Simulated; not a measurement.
## C4H14GeN2: geometry relaxation (part 1 of 2)

C4H14GeN2, computed with RKS r2SCAN-D4/def2-SVP.

The geometry: GFN2-xTB start. Figures and captions count atoms from 1; the log counts them from 0 in places.

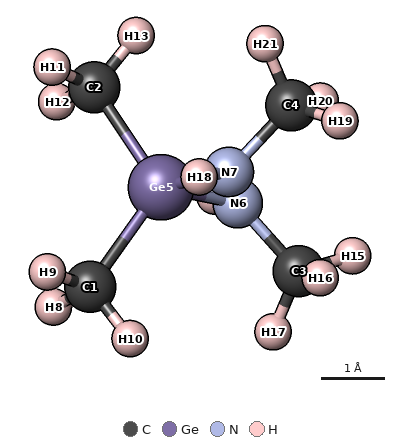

Figure 1. The starting structure (ball-and-stick view, seen at a tilt; atoms are numbered from 1 in the order of the input). Sticks mark near contacts.

## Summary

```tsv
quantity	value
outcome	converged
total energy	−63858.4598 eV
mean-field energy	−63858.3209 eV
dispersion energy	−0.1389 eV
HOMO	−4.88 eV
LUMO	1.20 eV
largest force (length of the vector) at the end	0.016 eV/Å
dipole moment	1.00 D
hardware	4 threads of AMD EPYC, 23 GiB of memory available, shared host
wall time	17 s (CPU time 63 s)
peak memory	0.32 GiB
```

## Input file
```yaml
crystal:
  periodic: [false, false, false]
  atoms:
    - {symbol: C, position_ang: [0.478090, -0.068680, 2.322860]}
    - {symbol: C, position_ang: [2.331080, -0.034350, -0.458520]}
    - {symbol: C, position_ang: [-1.692110, 1.789790, -0.130340]}
    - {symbol: C, position_ang: [-0.875960, -1.692010, -1.566570]}
    - {symbol: Ge, position_ang: [0.493850, -0.018570, 0.326010]}
    - {symbol: N, position_ang: [-0.323250, 1.428350, -0.449600]}
    - {symbol: N, position_ang: [-0.605590, -1.402750, -0.170070]}
    - {symbol: H, position_ang: [0.991000, 0.796780, 2.731260]}
    - {symbol: H, position_ang: [0.970980, -0.960810, 2.694050]}
    - {symbol: H, position_ang: [-0.545150, -0.066200, 2.685630]}
    - {symbol: H, position_ang: [2.862520, -0.935030, -0.166160]}
    - {symbol: H, position_ang: [2.906040, 0.822010, -0.123030]}
    - {symbol: H, position_ang: [2.272670, -0.005300, -1.542210]}
    - {symbol: H, position_ang: [0.254270, 2.253890, -0.531120]}
    - {symbol: H, position_ang: [-2.120460, 2.378820, -0.945250]}
    - {symbol: H, position_ang: [-2.266730, 0.871780, -0.024150]}
    - {symbol: H, position_ang: [-1.785800, 2.366360, 0.797710]}
    - {symbol: H, position_ang: [-0.468150, -2.258780, 0.350240]}
    - {symbol: H, position_ang: [-1.808970, -2.254190, -1.654700]}
    - {symbol: H, position_ang: [-0.988270, -0.745070, -2.090520]}
    - {symbol: H, position_ang: [-0.080080, -2.266040, -2.055530]}
basis:
  gaussian: {orbitals: def2-SVP}
hamiltonian: {xc: r2scan, dispersion: d4}
scf: {lower_state_search: "off"}
output: {orbitals: {seedname: orbitals}}
relax: {f_tol: 0.02, max_steps: 100}
```

Launched with:
```bash
dft run in.yaml --threads 4 --pin off --events-out ev --progress --plain --max-ram 4787MiB
```

## What the program printed
```
Functional definition: r2SCAN
  name "r2SCAN"
  cite "Furness, Kaplan, Ning, Perdew & Sun, J. Phys. Chem. Lett. 11, 8208 (2020) doi:10.1021/acs.jpclett.0c02405"
  cite "Furness, Kaplan, Ning, Perdew & Sun, J. Phys. Chem. Lett. 11, 9248 (2020) doi:10.1021/acs.jpclett.0c03077"
  parent r2scan
  parameter k0 = 0.174
  parameter k1 = 0.065
  parameter a1 = 4.9479
  exchange = r2scan_x(k0 = k0, k1 = k1, a1 = a1)
  correlation = r2scan_c
these checks for a lower state are left out or cut short: stability, starts, cluster_reference, orbital_swaps, neighbouring_geometries, increment
2139 factors; their error is unknown
mean field evaluation 1: about -63836.4882 eV, gradient 9.8e1 eV
mean field evaluation 2: about -63813.7446 eV, gradient 1.4e2 eV
mean field evaluation 4: about -63858.2041 eV, gradient 6.9e0 eV
mean field evaluation 8: about -63858.3253 eV, gradient 5.0e-1 eV
mean field evaluation 16: about -63858.2191 eV, gradient 1.0e-3 eV
mean field -63858.21912982 eV, -2346.7462683652 hartree, gradient 9.1e-6 eV, S^2 0.000000; 0 other end points of the search recorded, 0 dependent functions left out
the calculation of the forces begins
reference -63858.21914339 eV, -2346.7462688639 hartree; 42, 42 occupied and 144, 144 virtual orbitals, 2139 factors
relax step   1: F+E_penalty+E_count = -63858.35750725 eV  Δ(F+E_penalty+E_count) = +0.000e0 eV  max|allowed force component| = 1.065e0 eV/Å  Δτ_max = 0.0000 Å  (18 SCF iters, accepted)
these checks for a lower state are left out or cut short: stability, starts, cluster_reference, orbital_swaps, neighbouring_geometries, increment
2139 factors; their error is unknown
mean field -63858.30705997 eV, -2346.7494997387 hartree, gradient 1.5e-6 eV, S^2 0.000000; 0 other end points of the search recorded, 0 dependent functions left out
the calculation of the forces begins
reference -63858.30707356 eV, -2346.7495002382 hartree; 42, 42 occupied and 144, 144 virtual orbitals, 2139 factors
relax step   2: F+E_penalty+E_count = -63858.44576314 eV  Δ(F+E_penalty+E_count) = -8.826e-2 eV  max|allowed force component| = 3.907e-1 eV/Å  Δτ_max = 0.0643 Å  (19 SCF iters, accepted)
these checks for a lower state are left out or cut short: stability, starts, cluster_reference, orbital_swaps, neighbouring_geometries, increment
2139 factors; their error is unknown
mean field evaluation 32: about -63858.3179 eV, gradient 3.4e-1 eV
mean field -63858.31816869 eV, -2346.7499079765 hartree, gradient 1.5e-6 eV, S^2 0.000000; 0 other end points of the search recorded, 0 dependent functions left out
the calculation of the forces begins
reference -63858.31818228 eV, -2346.7499084761 hartree; 42, 42 occupied and 144, 144 virtual orbitals, 2139 factors
relax step   3: F+E_penalty+E_count = -63858.45711133 eV  Δ(F+E_penalty+E_count) = -1.135e-2 eV  max|allowed force component| = 1.293e-1 eV/Å  Δτ_max = 0.0448 Å  (19 SCF iters, accepted)
these checks for a lower state are left out or cut short: stability, starts, cluster_reference, orbital_swaps, neighbouring_geometries, increment
2139 factors; their error is unknown
mean field -63858.31843655 eV, -2346.7499178205 hartree, gradient 1.4e-6 eV, S^2 0.000000; 0 other end points of the search recorded, 0 dependent functions left out
the calculation of the forces begins
reference -63858.31845015 eV, -2346.7499183200 hartree; 42, 42 occupied and 144, 144 virtual orbitals, 2139 factors
relax step   4: F+E_penalty+E_count = -63858.45743323 eV  Δ(F+E_penalty+E_count) = -3.219e-4 eV  max|allowed force component| = 1.180e-1 eV/Å  Δτ_max = 0.0116 Å  (20 SCF iters, accepted)
these checks for a lower state are left out or cut short: stability, starts, cluster_reference, orbital_swaps, neighbouring_geometries, increment
2139 factors; their error is unknown
mean field -63858.32044559 eV, -2346.7499916513 hartree, gradient 1.4e-6 eV, S^2 0.000000; 0 other end points of the search recorded, 0 dependent functions left out
the calculation of the forces begins
reference -63858.32045919 eV, -2346.7499921512 hartree; 42, 42 occupied and 144, 144 virtual orbitals, 2139 factors
relax step   5: F+E_penalty+E_count = -63858.45937295 eV  Δ(F+E_penalty+E_count) = -1.940e-3 eV  max|allowed force component| = 2.668e-2 eV/Å  Δτ_max = 0.0219 Å  (20 SCF iters, accepted)
these checks for a lower state are left out or cut short: stability, starts, cluster_reference, orbital_swaps, neighbouring_geometries, increment
2139 factors; their error is unknown
mean field -63858.32088711 eV, -2346.7500078769 hartree, gradient 1.4e-6 eV, S^2 0.000000; 0 other end points of the search recorded, 0 dependent functions left out
the calculation of the forces begins
reference -63858.32090072 eV, -2346.7500083768 hartree; 42, 42 occupied and 144, 144 virtual orbitals, 2139 factors
relax step   6: F+E_penalty+E_count = -63858.45982853 eV  Δ(F+E_penalty+E_count) = -4.556e-4 eV  max|allowed force component| = 1.351e-2 eV/Å  Δτ_max = 0.0195 Å  (20 SCF iters, accepted)
```

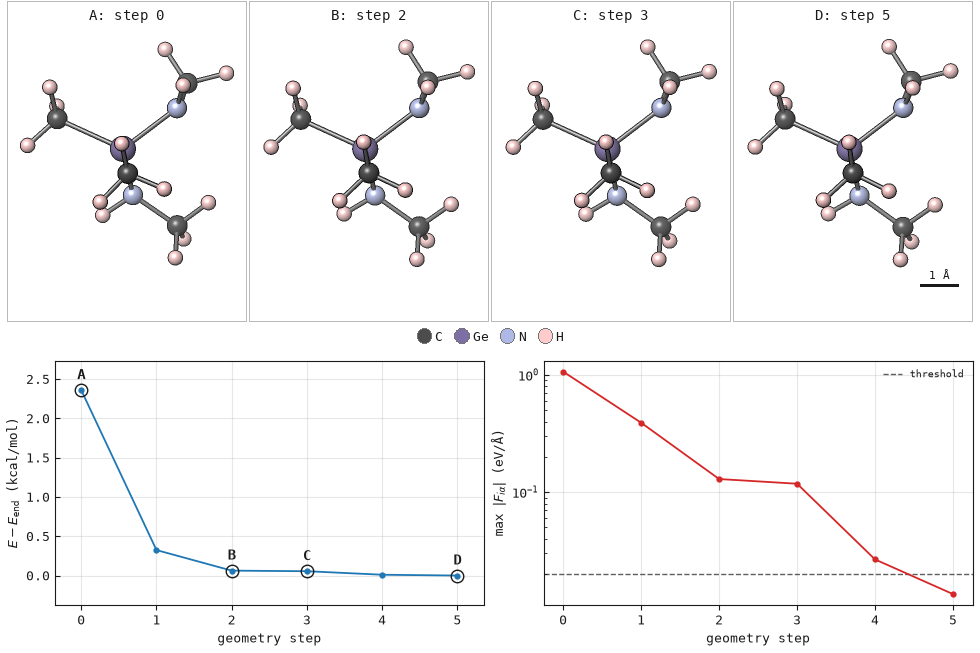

Figure 2. Frames of the relaxation (ball-and-stick view, seen at a tilt) above the curves, on which the letters mark them (the first geometry is step 0 here and step 1 in the log).

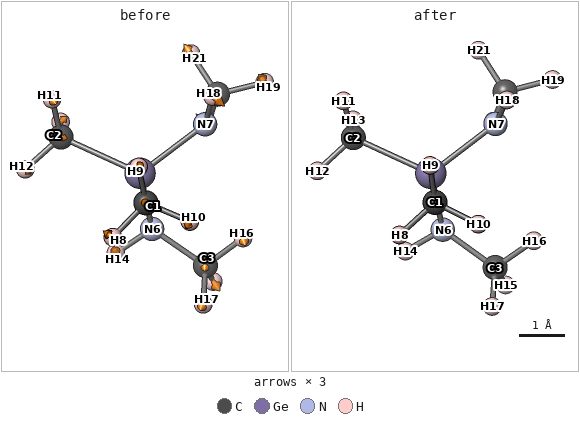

Figure 3. Before (left) and after (right) the relaxation, at one scale (ball-and-stick view, seen at a tilt). The orange arrows give the displacements, magnified 3 times. The largest move after the best rigid fit is that of H20, 0.13 Å. Largest moves by element: H 0.13 Å, C 0.08 Å, N 0.02 Å, Ge 0.02 Å. Among the contacts that change: C1–Ge5 1.998 → 1.955 Å, C1–H9 1.085 → 1.102 Å, C1–H10 1.086 → 1.101 Å, C3–H17 1.097 → 1.111 Å. Among the angles that change: C4–N7–H18 110.6° → 113.3°. After 5 geometry steps the energy has fallen by 2.36 kcal/mol. Largest force component: 1.1 eV/Å at the start, 0.014 eV/Å at the end. (Atoms are counted from 1 in the order of the input.)

```
Total energy: -63858.45984213 eV, -2346.7551143796 hartree
Atom 0 at     0.489973    -0.054402     2.268999 Å, force    -0.001490    -0.002193    -0.006858 eV/Å
Atom 1 at     2.281387    -0.045577    -0.433569 Å, force    -0.006549     0.003040     0.001322 eV/Å
Atom 2 at    -1.689877     1.813337    -0.064886 Å, force    -0.001563     0.007611    -0.001742 eV/Å
Atom 3 at    -0.810020    -1.722514    -1.589792 Å, force    -0.002467    -0.007157    -0.000488 eV/Å
Atom 4 at     0.475194    -0.017619     0.314326 Å, force     0.013510     0.000479     0.008278 eV/Å
Atom 5 at    -0.342063     1.440517    -0.446332 Å, force    -0.000380     0.002110    -0.002770 eV/Å
Atom 6 at    -0.614624    -1.407645    -0.188391 Å, force    -0.004116    -0.003752    -0.000137 eV/Å
Atom 7 at     1.070758     0.790091     2.670381 Å, force     0.000513     0.000351    -0.001392 eV/Å
Atom 8 at     0.943669    -0.987158     2.640761 Å, force    -0.002846    -0.000865     0.002565 eV/Å
Atom 9 at    -0.536839     0.010824     2.660262 Å, force     0.004389    -0.000193    -0.000294 eV/Å
Atom 10 at     2.833616    -0.931865    -0.085552 Å, force    -0.001017    -0.000529     0.000922 eV/Å
Atom 11 at     2.846631     0.849580    -0.128137 Å, force     0.001272     0.000800    -0.003823 eV/Å
Atom 12 at     2.239612    -0.069981    -1.533272 Å, force     0.001355    -0.000060     0.004174 eV/Å
Atom 13 at     0.262894     2.239999    -0.617406 Å, force    -0.002503     0.002981    -0.000854 eV/Å
Atom 14 at    -2.180332     2.408769    -0.856370 Å, force     0.001227    -0.000283     0.000573 eV/Å
Atom 15 at    -2.290220     0.897913     0.064679 Å, force     0.000878     0.000519     0.001307 eV/Å
Atom 16 at    -1.765961     2.394722     0.879168 Å, force    -0.002250    -0.000369     0.002404 eV/Å
Atom 17 at    -0.573236    -2.231557     0.406510 Å, force    -0.002422    -0.002493    -0.001978 eV/Å
Atom 18 at    -1.757321    -2.268996    -1.749469 Å, force     0.001089     0.000542     0.001001 eV/Å
Atom 19 at    -0.883532    -0.781898    -2.159897 Å, force     0.002044    -0.000846     0.000214 eV/Å
Atom 20 at     0.000270    -2.326538    -2.052024 Å, force     0.001325     0.000305    -0.002425 eV/Å
Dipole moment:     0.173980    -0.005967     0.114697 e Å
Checks for a lower state left out: stability, starts, cluster_reference, orbital_swaps, neighbouring_geometries, increment
```
